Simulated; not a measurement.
# Hf3N2: Cl on a N site, part 3 of 4

What does Cl on a N site do to the electrons of Hf3N2 (R-3m host)? The defect is relaxed in a supercell and its densities are compared with the perfect crystal's.

DFT PBE, scalar-relativistic, plane waves, PAW.

**4. The neutral defect**

The input, input.yaml:

```yaml
crystal:
  lattice:
    - [6.397704, 0.0, 0.0]
    - [-1.599426, -0.923429, -7.754843]
    - [-1.599426, 8.310861, -1.0e-06]
  atoms:
    - { symbol: Hf, position: [0.3508830179, 0.6638890153, 0.7420073248] }
    - { symbol: Hf, position: [0.0161055716, 0.6556939527, 0.4065130335] }
    - { symbol: Hf, position: [0.6858446678, 0.6642794467, 0.0749086625] }
    - { symbol: Hf, position: [0.8515017128, 0.6595842401, 0.742467997] }
    - { symbol: Hf, position: [0.5175878765, 0.6637585031, 0.4033179798] }
    - { symbol: Hf, position: [0.186897718, 0.6695663814, 0.0771795381] }
    - { symbol: Hf, position: [0.8445307643, 0.3548531065, 0.9405224981], spin: 0.2 }
    - { symbol: Hf, position: [0.4814156861, 0.3537967121, 0.573288112], spin: 0.2 }
    - { symbol: Hf, position: [0.1495888001, 0.3358662558, 0.2595496409] }
    - { symbol: Hf, position: [0.305497964, 0.3562542321, 0.9397221553], spin: 0.2 }
    - { symbol: Hf, position: [0.9813382907, 0.3314402451, 0.5928022146] }
    - { symbol: Hf, position: [0.6480826634, 0.3351866201, 0.2573492249] }
    - { symbol: Hf, position: [0.0010710613, 0.0021292435, -0.0018336457] }
    - { symbol: Hf, position: [0.6746287772, -0.0136886635, 0.657243462], spin: 0.2 }
    - { symbol: Hf, position: [0.3330607278, 1.0015984121, 0.3358040773] }
    - { symbol: Hf, position: [0.5025520534, -0.0110020011, 0.0130451632], spin: 0.2 }
    - { symbol: Hf, position: [0.1475800074, -0.0142442377, 0.6557882185], spin: 0.2 }
    - { symbol: Hf, position: [0.8354411527, 1.0010535367, 0.3309231423] }
    - { symbol: Cl, position: [0.4946665281, 0.1810967771, 0.7971494218], spin: 0.2 }
    - { symbol: "N", position: [0.1569786947, 0.1658120775, 0.4641240424] }
    - { symbol: "N", position: [0.8235853826, 0.1676528126, 0.1305511305] }
    - { symbol: "N", position: [0.9904775367, 0.1649095993, 0.7947091843] }
    - { symbol: "N", position: [0.658363247, 0.166051235, 0.4634503052] }
    - { symbol: "N", position: [0.3260929459, 0.167870599, 0.1298169109] }
    - { symbol: "N", position: [0.6779091371, 0.8328809316, 0.8692498577] }
    - { symbol: "N", position: [0.3424756621, 0.8318632543, 0.5352751381] }
    - { symbol: "N", position: [0.0100679513, 0.8338302664, 0.2033302999] }
    - { symbol: "N", position: [0.1763453419, 0.8348376526, 0.8698442021] }
    - { symbol: "N", position: [0.8419105701, 0.8264362802, 0.5338732015] }
    - { symbol: "N", position: [0.5110522299, 0.8325078874, 0.2062716893] }
magnetization:
  spin_polarized: true
basis:
  ecutwfc: 420
  fft_grid_basis: typed
kpoints:
  mp_grid: { grid: [2, 2, 2] }
hamiltonian:
  xc: pbe
  pseudopotentials: { kind: paw }
scf:
  occupations: { method: gaussian, width: 0.05 }
output:
  forces: true
  stress: false
  eigenvalues: true
  bader: true
  write_density: true
  volumetric_format: npy
  populations: true
```

The run is started by

```
$ dft run input.yaml --threads 4 --pin off --max-ram 10240MiB --backend cpu --events-out ev --progress --plain --runs-dir out
```

What it wrote:

```text
Warning: RAYON_NUM_THREADS=4 ignored (pool sized by the plan → 4); use --threads N
[... 10 set-up lines as earlier in the session ...]
Crystal: 30 atoms, lattice volume = 412.328 Å³
Basis set: ecut = 420 eV, 8073 PW (Γ), exchange–correlation on 90×108×120 points (8 copies of the dense FFT grid, shifted against one another)
Bands: 319, of which v1, the nominal top of the filled ones, is band 265 counted from 1 (264 counted from 0)
[... 2 set-up lines as earlier in the session ...]
Magnetic group: BNS 1.1 (UNI 1), of the structure as read, at distance tolerance 7.4e-5 Å
k-points: 8
[... 7 set-up lines as earlier in the session ...]
Initial density: superposition of atomic densities (chi_scale 0.1, normalization cell, long waves kept (reshape's long-wave potential 0.70 eV rms))
Starting moments: Σ|m| = 1.4 μB on 7 of 30 sites
[... 2 set-up lines as earlier in the session ...]
SCF iter   1: F=—  HF=-288369.193378 eV  |F-HF|=—  |Δ(HF+E_count)|=         —  Δρ=4.80e-2 (↑4.80e-2 ↓4.59e-2)  dr2=3.00e2  dr2_m=3.58e-2  M=0.070 μB ∫|m|=0.190 μB  β_m=0.30  ethr=3.10e-3  ⟨swp⟩=5.5  Hψ=14832  notcnv=0  defer=135
Mixer restart at iter 1: flushing history
preconditioner: auto → Kerker (q_TF=auto, 2.845 Å⁻¹)  [metal: Δε(μ)=0.012 eV  Ē_g=17.602 eV  σ=0.050 eV  W_gap=0.14  n_scr=160 (ndim 8)  ℏωp=40.6 eV  f_vac=0.000  D(μ)=6.87/eV (n_scr^D=36)]
spin=Collinear: Kerker preconditioning applied to the charge; magnetization (m = ρ↑ − ρ↓) channel mixes plain (no charge-response kernel on spin).
SCF iter   2: F=—  HF=-288356.543759 eV  |F-HF|=—  |Δ(HF+E_count)|=    1.26e1  Δρ=3.70e-2 (↑3.70e-2 ↓3.55e-2)  dr2=2.07e2  dr2_m=1.83e-2  M=0.048 μB ∫|m|=0.154 μB  β_m=0.58  ethr=3.10e-3  ⟨swp⟩=2.0  Hψ=6006  notcnv=0  defer=752
SCF iter   3: F=—  HF=-288328.988054 eV  |F-HF|=—  |Δ(HF+E_count)|=    2.76e1  Δρ=1.52e-2 (↑1.51e-2 ↓1.52e-2)  dr2=2.77e1  dr2_m=1.96e-4  M=-0.001 μB ∫|m|=0.033 μB  β_m=0.56  ethr=3.10e-3  ⟨swp⟩=3.8  Hψ=9748  notcnv=0  defer=758
SCF iter   4: F=—  HF=-288325.266325 eV  |F-HF|=—  |Δ(HF+E_count)|=    3.72e0  Δρ=9.58e-3 (↑9.58e-3 ↓9.39e-3)  dr2=1.82e0  dr2_m=1.43e-3  M=-0.010 μB ∫|m|=0.038 μB  β_m=0.67  ethr=3.10e-3  ⟨swp⟩=2.9  Hψ=7359  notcnv=0  defer=758
SCF iter   5: F=—  HF=-288325.775286 eV  |F-HF|=—  |Δ(HF+E_count)|=   5.09e-1  Δρ=4.06e-3 (↑4.06e-3 ↓4.02e-3)  dr2=3.92e-1  dr2_m=6.82e-5  M=-0.002 μB ∫|m|=0.015 μB  β_m=0.67  ethr=3.44e-4  ⟨swp⟩=2.2  Hψ=9072  notcnv=0  defer=756
SCF iter   6: F=—  HF=-288325.735141 eV  |F-HF|=—  |Δ(HF+E_count)|=   4.01e-2  Δρ=1.96e-3 (↑1.96e-3 ↓1.96e-3)  dr2=1.82e-1  dr2_m=7.61e-6  M=0.000 μB ∫|m|=0.003 μB  β_m=0.84  ethr=7.40e-5  ⟨swp⟩=2.0  Hψ=9452  notcnv=0  defer=756
SCF iter   7: F=—  HF=-288325.696969 eV  |F-HF|=—  |Δ(HF+E_count)|=   3.82e-2  Δρ=7.75e-4 (↑7.75e-4 ↓7.74e-4)  dr2=2.36e-2  dr2_m=2.80e-7  M=-0.000 μB ∫|m|=0.002 μB  β_m=0.78  ethr=3.44e-5  ⟨swp⟩=2.0  Hψ=9404  notcnv=0  defer=756
preconditioner: auto → Resta (q_TF=auto, 2.845 Å⁻¹)  ε∞=6.1  [insulator: Δε(μ)=0.103 eV  Ē_g=17.912 eV  σ=0.050 eV  W_gap=0.85  n_scr=160 (ndim 8)  ℏωp=40.6 eV  f_vac=0.000  D(μ)=2.78/eV (n_scr^D=8)  ε∞_Penn≈6.1]
spin=Collinear: Resta preconditioning applied to the charge; magnetization (m = ρ↑ − ρ↓) channel mixes plain (no charge-response kernel on spin).
SCF iter   8: F=—  HF=-288325.695696 eV  |F-HF|=—  |Δ(HF+E_count)|=   1.27e-3  Δρ=6.13e-4 (↑6.12e-4 ↓6.13e-4)  dr2=1.28e-2  dr2_m=1.94e-7  M=-0.000 μB ∫|m|=0.001 μB  β_m=0.65  ethr=4.46e-6  ⟨swp⟩=2.0  Hψ=9452  notcnv=0  defer=756
SCF iter   9: F=—  HF=-288325.692682 eV  |F-HF|=—  |Δ(HF+E_count)|=   3.01e-3  Δρ=2.22e-4 (↑2.21e-4 ↓2.22e-4)  dr2=1.91e-3  dr2_m=3.46e-8  M=0.000 μB ∫|m|=0.001 μB  β_m=0.82  ethr=2.42e-6  ⟨swp⟩=2.0  Hψ=9056  notcnv=0  defer=756
SCF iter  10: F=—  HF=-288325.693241 eV  |F-HF|=—  |Δ(HF+E_count)|=   5.59e-4  Δρ=1.19e-4 (↑1.19e-4 ↓1.18e-4)  dr2=9.61e-4  dr2_m=2.91e-9  M=-0.000 μB ∫|m|=0.000 μB  β_m=0.74  ethr=3.59e-7  ⟨swp⟩=2.0  Hψ=7328  notcnv=0  defer=756
SCF iter  11: F=—  HF=-288325.693106 eV  |F-HF|=—  |Δ(HF+E_count)|=   1.34e-4  Δρ=4.67e-5 (↑4.67e-5 ↓4.65e-5)  dr2=9.19e-5  dr2_m=1.20e-9  M=0.000 μB ∫|m|=0.000 μB  β_m=0.64  ethr=1.81e-7  ⟨swp⟩=2.0  Hψ=8000  notcnv=0  defer=756
SCF iter  12: F=—  HF=-288325.693111 eV  |F-HF|=—  |Δ(HF+E_count)|=   4.11e-6  Δρ=2.04e-5 (↑2.03e-5 ↓2.04e-5)  dr2=1.40e-5  dr2_m=3.66e-10  M=0.000 μB ∫|m|=0.000 μB  β_m=0.65  ethr=1.73e-8  ⟨swp⟩=2.1  Hψ=9346  notcnv=0  defer=756
SCF iter  13: F=—  HF=-288325.693113 eV  |F-HF|=—  |Δ(HF+E_count)|=   2.10e-6  Δρ=1.11e-5 (↑1.11e-5 ↓1.11e-5)  dr2=3.03e-6  dr2_m=7.65e-11  M=0.000 μB ∫|m|=0.000 μB  β_m=0.80  ethr=2.64e-9  ⟨swp⟩=2.1  Hψ=7524  notcnv=0  defer=756
SCF iter  14: F=—  HF=-288325.693114 eV  |F-HF|=—  |Δ(HF+E_count)|=   1.14e-6  Δρ=3.58e-6 (↑3.58e-6 ↓3.58e-6)  dr2=3.09e-7  dr2_m=7.69e-12  M=0.000 μB ∫|m|=0.000 μB  β_m=0.72  ethr=5.71e-10  ⟨swp⟩=2.2  Hψ=9374  notcnv=0  defer=756
SCF iter  15: F=—  HF=-288325.693114 eV  |F-HF|=—  |Δ(HF+E_count)|=   4.84e-8  Δρ=1.77e-6 (↑1.77e-6 ↓1.77e-6)  dr2=7.94e-8  dr2_m=2.85e-12  M=0.000 μB ∫|m|=0.000 μB  β_m=0.73  ethr=5.82e-11  ⟨swp⟩=2.4  Hψ=9356  notcnv=0  defer=756
SCF iter  16: F=-288325.693114 eV  HF=-288325.693114 eV  |F-HF|=1.85e-8  |Δ(HF+E_count)|=   1.04e-8  Δρ=7.01e-7 (↑7.01e-7 ↓7.01e-7)  dr2=1.47e-8  dr2_m=3.93e-13  M=0.000 μB ∫|m|=0.000 μB  ethr=1.50e-11  ⟨swp⟩=11.2  Hψ=30127  notcnv=0
SCF 1 converged in 16 iterations: F = -288325.693114 eV  dr2 = 1.47e-8
WARN: the starting moments were not kept: the SCF closed with an absolute magnetisation of 3.9e-6 μB, where they sum to 1.4 μB in size (7 sites). That is at most 0.1 of that sum. Measured as dr2_m measures the in/out step, that magnetisation stands 1.8e-13 eV from none, at or under the dr2_threshold of 1.0e-7 eV: it is no larger than a step whose dr2_m would equal this threshold. The system may hold no moment; this SCF shows only that its start led to no more than that. To try another start: raise the starting moments (crystal.atoms[].spin, magnetization.per_species, magnetization.initial_magnetization, or on a non-collinear deck that types none of these the spinor_matrix: blocks that start its atoms; where the total moment is fixed, keep their sum and leave initial_magnetization as it is; typed ones take the place of any that the run laid by itself, positive ones on a crystal's lanthanoids without a Hubbard term where scf.initial_density.shell_occupations: [] is typed) or, if the notice of its spin-set hold's release reads "site moments contracting" or "site moments show no strong build", lengthen the hold (scf.mixing.spin_hold: { on: { confirm: 4 } }). Each may lead to a state that holds a moment. A second SCF, from the converged charge density, with the starting moments and any scf.initial_density.shell_occupations laid on it anew, would have followed, and was not run: the deck does not ask for one (magnetization.retry_lost_moments is false, the default). To let it run, set magnetization.retry_lost_moments: true and run the deck again, where that key's refused combinations let it; where memory then withholds it, that run's warning says so.
SCF converged after 16 iterations
Magnetization: 0.0000 μB (265.0000 up, 265.0000 down)
Absolute magnetization: 0.0000 μB (∫|ρ↑−ρ↓|, with the PAW one-centre terms)
Spin contamination: 0.0000 ħ² per cell (⟨S²⟩ above its minimum at these occupations)
Per-site moments (μB) at R_I (Å): [(1.6127896127928525e-8, 0.933216557393423), (-8.6473049798998e-8, 0.9312532645400984), (3.1790709158771184e-8, 0.9325484801721939), (4.898569768026605e-8, 0.9346988739490255), (5.750089226418257e-8, 0.9158040909372644), (7.462813765748943e-8, 0.9199199760233512), (2.6239223366310915e-8, 0.9403497667634313), (7.91816261660034e-8, 0.9428705928010375), (5.0001253730760685e-8, 0.9339853604364464), (-9.416522965776236e-8, 0.9430549829143919), (-6.971044729914693e-8, 0.9245207548186689), (-1.0444934296665946e-7, 0.9248020450002352), (-9.45297989692351e-10, 0.9208633321819458), (4.248605767353115e-8, 0.8873765243080384), (-1.7830558244410428e-8, 0.9224414605662395), (1.4524887415637868e-8, 0.8785949491735536), (1.5645617628713534e-8, 0.8793045803921523), (-2.5629092644355622e-8, 0.9204170774941366), (-2.684904065821555e-8, 0.9972679021540691), (4.901844864860286e-8, 0.9224414605662395), (-1.8921813643285148e-9, 0.9204170774941366), (-2.7928743961372533e-9, 0.9208633321819458), (6.612243585774432e-8, 0.9259925849865519), (5.814590944619364e-8, 0.9248020450002352), (-4.1679099929094585e-8, 0.9265023705244213), (8.972774847854992e-10, 0.9228154615080577), (-3.239833024742625e-9, 0.9199199760233512), (-2.2441908963164384e-8, 0.9275400136365662), (4.298175103586108e-9, 0.8793045803921523), (-1.8131720556426465e-8, 0.8785949491735536)]
Free energy (F): -288325.693114 eV
Harris-Foulkes:  -288325.693114 eV  (|F-HF|=1.85e-8)
Internal energy: -288325.689559 eV  (E = F + TS)
E sigma→0 (E₀):  -288325.691336 eV
Entropy (-TS):   -0.003555 eV (-0.118 meV/atom)
Fermi energy:    22.474774 eV
--- Per-component energies (eV) ---
  E_band       = 2460.254703
  E_kinetic    = 9283.597078
  E_local      = -87914.506639  (includes V_loc(G=0)·N_el)
  E_nonlocal   = -21859.647464
  E_hartree    = 41678.674180
  E_xc         = -6198.304777
  E_vxc        = -5795.313576  (∫ρ·V_xc dr)
  E_paw        = -126764.276932  (= ΣΔE_a)
  E_vpaw       = 25388.767595  (= ΣTr[D̂ρ^β])
  E_aug_tail   = 0.001125  (compensation charges beyond the density's cutoff)
  E_ewald      = -96551.226130
  E_smearing   = -0.003555  (= −TS)
  E_closure    = 0.000000  (closes the sum)
  Σ components = -288325.693114   (vs F -288325.693114, Δ=0.00e0)
--- Forces (eV/Å), atoms counted from 1 ---
  atom   1  Hf    -0.00616293     0.00648913    -0.00818260
  atom   2  Hf    -0.00072432     0.01607484    -0.00451558
  atom   3  Hf     0.00048233     0.00507206    -0.00388040
  atom   4  Hf     0.00038139     0.01404391     0.01678776
  atom   5  Hf     0.00565950     0.00861755     0.00630560
  atom   6  Hf     0.01769020     0.00088251     0.00694785
  atom   7  Hf     0.01550149     0.01597950    -0.01379906
  atom   8  Hf    -0.00524896    -0.01805130    -0.01605193
  atom   9  Hf     0.00343373    -0.00412437     0.01054777
  atom  10  Hf     0.01000844    -0.00840248     0.00920006
  atom  11  Hf    -0.00204052    -0.00509333     0.00412904
  atom  12  Hf    -0.00109872    -0.00257468    -0.00115793
  atom  13  Hf    -0.00193284    -0.00641846     0.00388731
  atom  14  Hf    -0.01337354     0.02478565    -0.02173191
  atom  15  Hf    -0.01327838     0.00128524    -0.00301057
  atom  16  Hf     0.00904984     0.01987062     0.01375456
  atom  17  Hf     0.00473564    -0.00209541     0.00069730
  atom  18  Hf    -0.00602062    -0.00346780     0.00136345
  atom  19  Cl    -0.01131970    -0.00340373     0.01816257
  atom  20  N      0.02143437     0.01608362    -0.00096450
  atom  21  N     -0.00717743    -0.01495131    -0.00453578
  atom  22  N      0.01481783     0.00428804    -0.00009717
  atom  23  N      0.00799068     0.00995550     0.01329012
  atom  24  N      0.00164069     0.00001276    -0.00463081
  atom  25  N     -0.00840377    -0.01148720    -0.01629801
  atom  26  N      0.00306041    -0.01014259    -0.00764936
  atom  27  N     -0.01182332    -0.01180309     0.00129023
  atom  28  N     -0.01555885    -0.00153655     0.00571532
  atom  29  N      0.00335466    -0.02106645     0.00127838
  atom  30  N     -0.01508107    -0.01879620    -0.00665899
  max |Σ_I F_I| component: 1.93e-4 eV/Å
--- Band table (eV; the first three rows and the last of 16) ---
  k-point 0 ↑: bands = ["-40.3529", "-40.3203", "-40.2684", "-40.1596", "-40.1327", "-40.0797", "-39.3375", "-39.3130", "-39.3043", "-39.2994", "-39.2946", "-39.2829", "-39.2761", "-39.2741", "-39.2362", "-39.2122", "-39.1408", "-39.1291", "-9.6803", "-9.4497", "-9.3964", "-9.3648", "-9.2978", "-9.2672", "-9.2196", "-9.1827", "-9.0686", "-9.0247", "-8.9955", "-8.9650", "-8.9405", "-8.9230", "-8.8605", "-8.8183", "-8.7139", "-8.6857", "-8.5252", "-8.4127", "-8.3857", "-8.3675", "-8.3558", "-8.3230", "-8.3048", "-8.2805", "-8.2597", "-8.2474", "-8.2059", "-8.1205", "-8.0814", "-8.0733", "-8.0633", "-8.0453", "-7.9896", "-7.9724", "-7.9387", "-7.9301", "-7.9008", "-7.8816", "-7.8700", "-7.8607", "-7.8500", "-7.8369", "-7.8161", "-7.7965", "-7.7808", "-7.7796", "-7.7632", "-7.7435", "-7.7320", "-7.7258", "-7.6616", "-7.6491", "2.1658", "5.8322", "6.5638", "6.5845", "6.6567", "6.7826", "6.8275", "7.0319", "7.0899", "7.1838", "7.1970", "7.3462", "9.6932", "9.6981", "9.7066", "9.7246", "9.7358", "9.7401", "9.7468", "9.7535", "9.7691", "9.7716", "9.7785", "9.7816", "9.7853", "9.7864", "9.8036", "9.8102", "9.8177", "9.8183", "9.8259", "9.8515", "9.8535", "9.9100", "9.9195", "9.9251", "9.9287", "9.9349", "9.9365", "9.9415", "9.9441", "9.9494", "9.9554", "9.9584", "9.9603", "9.9646", "9.9711", "9.9958", "10.0041", "10.0082", "10.0114", "10.0187", "10.0217", "10.0410", "10.6892", "10.7003", "10.7021", "10.7193", "10.7213", "10.7231", "10.7259", "10.7288", "10.7303", "10.7328", "10.7336", "10.7374", "10.7379", "10.7386", "10.7389", "10.7425", "10.7440", "10.7455", "10.7468", "10.7487", "10.7514", "10.7525", "10.7530", "10.7546", "10.7558", "10.7574", "10.7587", "10.7594", "10.7610", "10.7613", "10.7630", "10.7635", "10.7644", "10.7663", "10.7672", "10.7687", "10.7707", "10.7713", "10.7727", "10.7739", "10.7749", "10.7755", "10.7770", "10.7784", "10.7815", "10.7817", "10.7835", "10.7855", "10.7874", "10.7881", "10.7908", "10.7962", "10.7987", "10.8025", "10.8037", "10.8042", "10.8172", "10.8202", "10.8217", "10.8268", "10.8307", "10.8322", "10.8357", "10.8453", "10.8477", "10.8483", "10.8509", "10.8534", "10.8563", "10.8591", "10.9093", "10.9136", "10.9167", "10.9173", "10.9223", "10.9255", "10.9283", "10.9300", "10.9306", "10.9327", "10.9364", "10.9425", "10.9429", "10.9463", "12.9537", "13.0224", "13.0683", "14.7030", "14.8707", "15.1498", "15.3152", "15.5454", "15.6486", "16.2018", "16.2961", "16.3607", "16.5347", "16.6600", "16.7561", "16.8481", "16.9239", "16.9386", "16.9686", "17.0159", "17.0345", "17.0634", "17.1140", "17.1742", "17.2065", "17.3080", "17.3963", "17.4880", "17.5462", "17.5665", "17.6298", "17.9311", "18.1900", "18.2607", "18.5770", "18.6629", "19.2204", "19.7577", "19.9271", "20.0157", "20.1885", "20.2428", "20.6346", "20.6566", "21.1720", "21.2064", "21.2496", "21.6249", "21.6375", "21.7621", "21.8098", "21.9034", "21.9843", "22.3711", "22.6111", "22.7265", "22.8302", "22.9977", "23.0516", "23.3083", "23.5883", "23.7744", "23.9925", "24.0333", "24.0829", "24.1230", "24.1503", "24.2438", "24.3787", "24.8005", "24.8285", "24.8877", "24.9181", "24.9842", "25.1100", "25.1733", "25.3575", "25.4016", "25.4944", "25.5472", "25.6827", "25.7380", "25.8607", "26.0675", "26.2571", "26.3532", "26.4125", "26.4588", "26.5268", "26.5301", "26.5764", "26.6798", "26.6896", "26.7642", "26.8484", "26.9219", "26.9739", "27.0797", "27.2014", "27.2783", "27.3491", "27.4257", "27.5158", "27.5433", "27.7035", "27.7365", "27.8046", "27.8943", "27.9998"]
[... 3 lines left out ...]
--- Löwdin populations: 30 sites ---
  site symbol       q [e]    m [muB]
     0     Hf     25.5767     0.0000
     1     Hf     25.5942    -0.0000
     2     Hf     25.5869     0.0000
     3     Hf     25.6023     0.0000
     4     Hf     25.6165     0.0000
     5     Hf     25.6050     0.0000
     6     Hf     25.7771     0.0000
     7     Hf     25.7901     0.0000
     8     Hf     25.5950     0.0000
     9     Hf     25.7824    -0.0000
    10     Hf     25.5675    -0.0000
    11     Hf     25.5709    -0.0000
    12     Hf     25.2715    -0.0000
    13     Hf     25.3677     0.0000
    14     Hf     25.2839    -0.0000
    15     Hf     25.3834     0.0000
    16     Hf     25.3645     0.0000
    17     Hf     25.3079    -0.0000
    18     Cl      6.6855    -0.0000
    19      N      5.6549     0.0000
    20      N      5.6569    -0.0000
    21      N      5.6811    -0.0000
    22      N      5.6656     0.0000
    23      N      5.6659     0.0000
    24      N      5.6615    -0.0000
    25      N      5.6552    -0.0000
    26      N      5.6633    -0.0000
    27      N      5.6623    -0.0000
    28      N      5.6032     0.0000
    29      N      5.6216    -0.0000
  spilling = 0.002792 (of n_electrons = 530.000000)
--- Bader charges: 30 sites ---
  site symbol  charge [e]  shift [e]    m [muB]
     0     Hf      0.9691     0.0008     0.0000
     1     Hf      0.5815     0.0007     0.0000
     2     Hf      0.9440     0.0008     0.0000
     3     Hf      0.8916     0.0007     0.0000
     4     Hf      1.1001     0.0011     0.0000
     5     Hf      1.1424     0.0010     0.0000
     6     Hf      0.4913     0.0005     0.0000
     7     Hf      0.3793     0.0006     0.0000
     8     Hf      1.1016     0.0008     0.0000
     9     Hf      0.4825     0.0005     0.0000
    10     Hf      1.0789     0.0011     0.0000
    11     Hf      1.0764     0.0010     0.0000
    12     Hf      1.9828     0.0024     0.0000
    13     Hf      1.9040     0.0028     0.0000
    14     Hf      1.9608     0.0025     0.0000
    15     Hf      1.8910     0.0028     0.0000
    16     Hf      1.9150     0.0029     0.0000
    17     Hf      1.9210     0.0025     0.0000
    18     Cl     -1.1531     0.0008     0.0000
    19      N     -1.8840     0.0023     0.0000
    20      N     -1.8789     0.0022     0.0000
    21      N     -1.8573     0.0017     0.0000
    22      N     -1.8742     0.0020     0.0000
    23      N     -1.8696     0.0020     0.0000
    24      N     -1.8841     0.0020     0.0000
    25      N     -1.8831     0.0021     0.0000
    26      N     -1.8757     0.0020     0.0000
    27      N     -1.8791     0.0020     0.0000
    28      N     -1.8843     0.0033     0.0000
    29      N     -1.8899     0.0030     0.0000
  estimated error of the sums over rays = 6.6e-4 e
```

Run time: 3.6 min. Hardware: 4 threads of Arm Neoverse V1, shared host; peak memory 3.4 GiB.

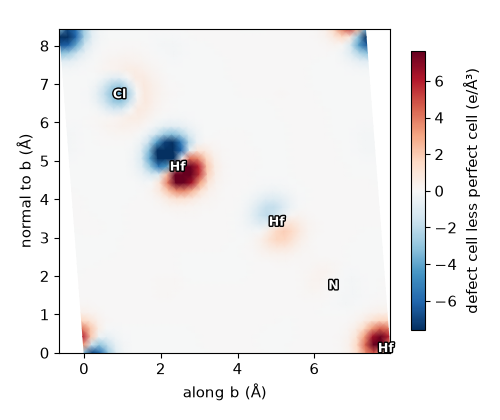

Density of the defect cell less that of the perfect one in a lattice plane of the grid's cell (edges 7.97 and 8.46 Å, at 0.495 of the third edge), which holds Hf and Cl and N; moved atoms show as pairs of gain and loss.

[end of part 3 of 4]
